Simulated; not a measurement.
# Lattice vibrations of SrBi₃ along high-symmetry lines

SrBi₃ (space group Pm3̄m, No. 221), a = 4.984 Å. Frequencies computed with PBEsol from force constants that density-functional perturbation theory gave on 3 × 3 × 3 wavevectors, at the computed lattice constants. The density of states is smoothed a little. Dots mark the points of the path between which the lines are smooth curves.

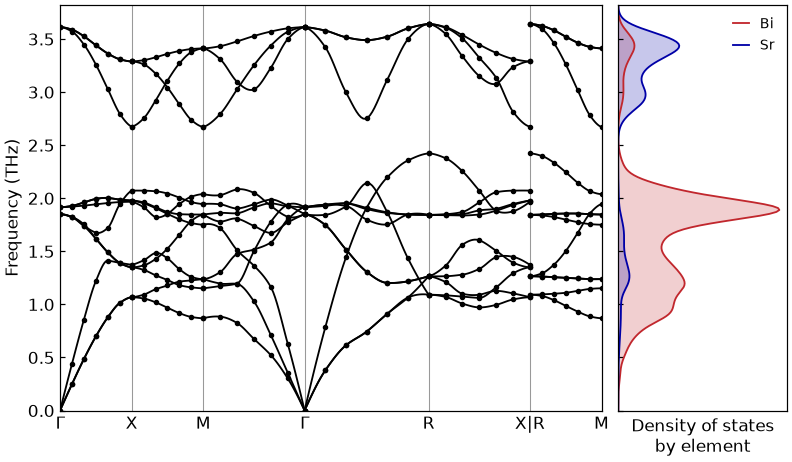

With four atoms in the primitive cell there are 12 branches, three of them acoustic. The top of the dispersion is 3.64 THz, reached at R. Between 2.42 and 2.67 THz there are no modes; this gap parts the lower 9 branches from the upper 3 on these lines. Half of the modes lie below 1.83 THz, and the density of states is highest near 1.89 THz. Along Γ–X, for example, the two lowest branches coincide: they are the transverse acoustic pair, which reaches 1.07 THz at X.

Measured cost: 44 s on 1 × NVIDIA GB200 (shared by up to 2 runs) with 16 threads of Arm Neoverse V2, shared host (DFPT phonons and electron-phonon coupling, PBEsol, SrBi3, 4 atoms, k-mesh 9×9×9, cutoff 420 eV, q-mesh 3×3×3, dense mesh 12×12×12).
